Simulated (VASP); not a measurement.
# Bands of AgI along high-symmetry lines

AgI (space group F4̄3m, No. 216), a = 6.473 Å. The plot shows bands calculated in VASP with the PBE functional and spin–orbit coupling (4 × 4 × 4 k-points). Zero is the top of the valence band.

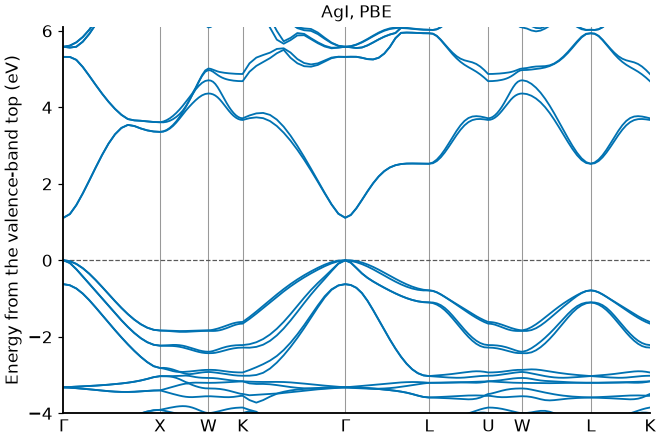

## Read from the plot

1. Where on the path is the highest filled state?
2. Where does the lowest empty state lie?
3. Is the gap on this path direct, and how large is it?

## Answers

1. At Γ.
2. At Γ.
3. Direct, 1.11 eV.

PBE as a rule gives too small a gap, so the measured one is probably larger.

Measured cost: 2.5 min on 4 MPI ranks of Intel Xeon Platinum 8488C (Sapphire Rapids), shared host (VASP, SCF and bands, PBE, spin-orbit, AgI, 2 atoms, k-mesh 4×4×4, cutoff 400 eV).
